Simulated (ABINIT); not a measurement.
# Optical-spectrum calculation of Al (part 1 of 2)

System: Al (P6₃/mmc, 2 atoms in the cell).
Method: Kohn-Sham DFT of a periodic cell, LDA-Teter, HGH LDA, no spin polarisation (ABINIT 10.8.3).

The structure derives from a Materials Project entry.

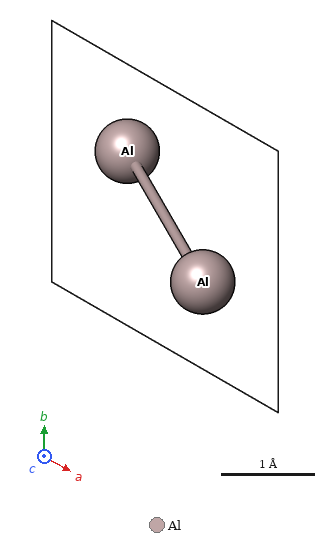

Fig. 1: The structure (ball-and-stick view of the cell of the calculation, along the c axis). An atom can appear more than once, as a periodic image.

The input
```
ndtset 3

pp_dirpath "./"
pseudos "Al.hgh"

acell 5.3147703521 5.314770352 9.1970135896
rprim
     1.0000000000     0.0000000000     0.0000000000
    -0.5000000000     0.8660254038     0.0000000000
     0.0000000000     0.0000000000     1.0000000000
ntypat 1
znucl 13
natom 2
typat 1 1
xred
            1/3            2/3            1/4
            2/3            1/3            3/4

ecut 408.170794 eV

ngkpt 18 18 10
nshiftk 1
shiftk 0.0 0.0 0.5
istwfk *1

ixc 1

occopt 3
tsmear 0.1 eV

nstep 80

iomode 3
prteig 0
prtebands 0

nband1 7
tolvrs1 1.0e-12
prtden1 1
prtwf1 0
kptopt1 1

iscf2 -3
getden2 1
nband2 15
nbdbuf2 4
tolwfr2 1.0e-12
nstep2 120
prtden2 0
kptopt2 1

optdriver3 8
wfk_task3 "wfk_optics_fullbz"
getwfk3 2
nband3 11
kptopt3 1
prtevk3 1
inclvkb3 2
```

File optic.abi
```
&FILES
 ddkfile_1 = 'runo_DS3_1_EVK.nc',
 ddkfile_2 = 'runo_DS3_2_EVK.nc',
 ddkfile_3 = 'runo_DS3_3_EVK.nc',
 wfkfile = 'runo_DS3_WFK.nc'
/
&PARAMETERS
 broadening = 0.007350,
 domega = 0.002,
 maxomega = 0.8,
 scissor = 0.000000,
 tolerance = 0.002
/
&COMPUTATIONS
 num_lin_comp = 2,
 lin_comp = 11,33,
 num_nonlin_comp = 0
/
```

Machine: 1 thread of Arm Neoverse V2, 112 GiB of memory available, shared host.

Command:
```bash
abinit run.abi > log 2>&1
optic optic.abi > optic.log 2>&1
```

Log
```
.Version 10.8.3 of ABINIT
 DATASET    1 : space group P6_3/m m c (#194); Bravais hP (primitive hexag.)
================================================================================
 Values of the parameters that define the memory need for DATASET  1.
     intxc =       0    ionmov =       0      iscf =       7    lmnmax =       3
     lnmax =       3     mgfft =      36  mpssoang =       2    mqgrid =    3001
     natom =       2  nloc_mem =       1    nspden =       1   nspinor =       1
    nsppol =       1      nsym =      24    n1xccc =       0    ntypat =       1
    occopt =       3   xclevel =       1
       mpw =         636          nfft =       14400          nkpt =         185
================================================================================
================================================================================

 DATASET    2 : space group P6_3/m m c (#194); Bravais hP (primitive hexag.)
================================================================================
 Values of the parameters that define the memory need for DATASET  2.
     intxc =       0    ionmov =       0      iscf =      -3    lmnmax =       3
     lnmax =       3     mgfft =      36  mpssoang =       2    mqgrid =    3001
     natom =       2  nloc_mem =       1    nspden =       1   nspinor =       1
    nsppol =       1      nsym =      24    n1xccc =       0    ntypat =       1
    occopt =       3   xclevel =       1
       mpw =         636          nfft =       14400          nkpt =         185
================================================================================
================================================================================

 DATASET    3 : space group P6_3/m m c (#194); Bravais hP (primitive hexag.)
================================================================================
 Values of the parameters that define the memory need for DATASET  3.
     intxc =       0    ionmov =       0      iscf =       7    lmnmax =       3
     lnmax =       3     mgfft =      36  mpssoang =       2    mqgrid =    3001
     natom =       2  nloc_mem =       1    nspden =       1   nspinor =       1
    nsppol =       1      nsym =      24    n1xccc =       0    ntypat =       1
    occopt =       3   xclevel =       1
       mpw =         636          nfft =       14400          nkpt =         185
================================================================================
================================================================================

--------------------------------------------------------------------------------
------------- Echo of variables that govern the present computation ------------
--------------------------------------------------------------------------------
 -outvars: echo values of preprocessed input variables --------
            acell      5.3147703521E+00  5.3147703520E+00  9.1970135896E+00 Bohr
              amu      2.69815390E+01
             ecut      1.50000000E+01 Hartree
           getden1          0
           getden2          1
           getden3          0
           getwfk1          0
           getwfk2          0
           getwfk3          2
             iscf1          7
             iscf2         -3
             iscf3          7
           jdtset        1    2    3
                       outvar_i_n : Printing only first  50 k-points.
         kptrlatt       18    0    0      0   18    0      0    0   10
          kptrlen      9.19701359E+01
            natom           2
            nband1          7
            nband2         15
            nband3         11
           nbdbuf1          0
           nbdbuf2          4
           nbdbuf3          0
           ndtset           3
            ngfft          20      20      36
             nkpt         185
            nstep1         80
            nstep2        120
            nstep3         80
             nsym          24
           ntypat           1
                       prtocc : prtvol=0, do not print more k-points.
                       prtocc : prtvol=0, do not print more k-points.
                       prtocc : prtvol=0, do not print more k-points.
           occopt           3
        optdriver1          0
        optdriver2          0
        optdriver3          8
           prtden1          1
           prtden2          0
           prtden3          1
        prtebands           0
           prteig           0
           prtevk1          0
           prtevk2          0
           prtevk3          1
            prtwf1          0
            prtwf2          1
            prtwf3          1
            rprim      1.0000000000E+00  0.0000000000E+00  0.0000000000E+00
                      -5.0000000000E-01  8.6602540380E-01  0.0000000000E+00
                       0.0000000000E+00  0.0000000000E+00  1.0000000000E+00
           shiftk      0.00000000E+00  0.00000000E+00  5.00000000E-01
          spgroup         194
           tolvrs1     1.00000000E-12
           tolvrs2     0.00000000E+00
           tolvrs3     0.00000000E+00
           tolwfr1     0.00000000E+00
           tolwfr2     1.00000000E-12
           tolwfr3     0.00000000E+00
           tsmear      3.67493222E-03 Hartree
            typat      1  1
         wfk_task1          0
         wfk_task2          0
         wfk_task3          7
                       outvars : Printing only first  50 k-points.
           xangst      1.7639267559E-11  1.6237718532E+00  1.2167124992E+00
                       1.4062276748E+00  8.1188592659E-01  3.6501374975E+00
            xcart      3.3333384748E-11  3.0684840935E+00  2.2992533974E+00
                       2.6573851761E+00  1.5342420467E+00  6.8977601922E+00
             xred      3.3333333333E-01  6.6666666667E-01  2.5000000000E-01
                       6.6666666667E-01  3.3333333333E-01  7.5000000000E-01
            znucl       13.00000

================================================================================

 chkinp: Checking input parameters for consistency, jdtset=   1.

 chkinp: Checking input parameters for consistency, jdtset=   2.

 chkinp: Checking input parameters for consistency, jdtset=   3.

================================================================================
== DATASET  1 ==================================================================

--- !DatasetInfo
iteration_state: {dtset: 1, }
dimensions: {natom: 2, nkpt: 185, mband: 7, nsppol: 1, nspinor: 1, nspden: 1, mpw: 636, }
cutoff_energies: {ecut:  15.0, pawecutdg:  -1.0, }
electrons: {nelect:   6.00000000E+00, charge:   0.00000000E+00, occopt:   3.00000000E+00, tsmear:   3.67493222E-03, }
meta: {optdriver: 0, ionmov: 0, optcell: 0, iscf: 7, paral_kgb: 0, }
...

 Exchange-correlation functional for the present dataset will be:
  LDA: new Teter (4/93) with spin-polarized option - ixc=1
  S. Goedecker, M. Teter, J. Huetter, PRB 54, 1703 (1996)

 Real(R)+Recip(G) space primitive vectors, cartesian coordinates (Bohr,Bohr^-1):
 R(1)=  5.3147704  0.0000000  0.0000000  G(1)=  0.1881549  0.1086313  0.0000000
 R(2)= -2.6573852  4.6027261  0.0000000  G(2)=  0.0000000  0.2172625  0.0000000
 R(3)=  0.0000000  0.0000000  9.1970136  G(3)=  0.0000000  0.0000000  0.1087309
 Unit cell volume ucvol=  2.2498132E+02 bohr^3
 Angles (23,13,12)=  9.00000000E+01  9.00000000E+01  1.20000000E+02 degrees

 getcut: wavevector=  0.0000  0.0000  0.0000  ngfft=  20  20  36
         ecut(hartree)=     15.000   => boxcut(ratio)=   2.15841

--- Pseudopotential description ------------------------------------------------
- pspini: atom type   1  psp file is ./Al.hgh
  13.00000   3.00000     10605                znucl, zion, pspdat
    3    1    1    0      2001   0.00000      pspcod,pspxc,lmax,lloc,mmax,r2well

 pspatm : COMMENT -
  the projectors are not normalized,
  so that the KB energies are not consistent with
  definition in PRB44, 8503 (1991).
  However, this does not influence the results obtained hereafter.

  -1.00435311E+02                                ecore*ucvol(ha*bohr**3)
--------------------------------------------------------------------------------

================================================================================

--- !BeginCycle
iteration_state: {dtset: 1, }
solver: {iscf: 7, nstep: 80, nline: 4, wfoptalg: 0, }
tolerances: {tolvrs: 1.00E-12, }
...

     iter   Etot(hartree)      deltaE(h)  residm     vres2
 ETOT  1  -4.1908687179960    -4.191E+00 1.507E-02 2.870E+00
 ETOT  2  -4.1932492925286    -2.381E-03 1.304E-03 7.032E-02
 ETOT  3  -4.1932631872551    -1.389E-05 5.841E-04 9.563E-05
 ETOT  4  -4.1932632033037    -1.605E-08 3.036E-04 1.284E-06
 ETOT  5  -4.1932632035952    -2.915E-10 2.087E-04 1.654E-08
 ETOT  6  -4.1932632035999    -4.674E-12 1.118E-04 3.891E-11
 ETOT  7  -4.1932632035999    -4.441E-14 1.636E-04 1.644E-13

 At SCF step    7       vres2   =  1.64E-13 < tolvrs=  1.00E-12 =>converged.

 Cartesian components of stress tensor (hartree/bohr^3)
  sigma(1 1)=  8.33469272E-05  sigma(3 2)=  0.00000000E+00
  sigma(2 2)=  8.33469272E-05  sigma(3 1)=  0.00000000E+00
  sigma(3 3)=  1.72925441E-04  sigma(2 1)=  2.06496493E-14
```

The ABINIT run behind this (2 atoms in its input) took 37 s of wall time on one thread of Arm Neoverse V2. The machine was shared, so the time is rough.
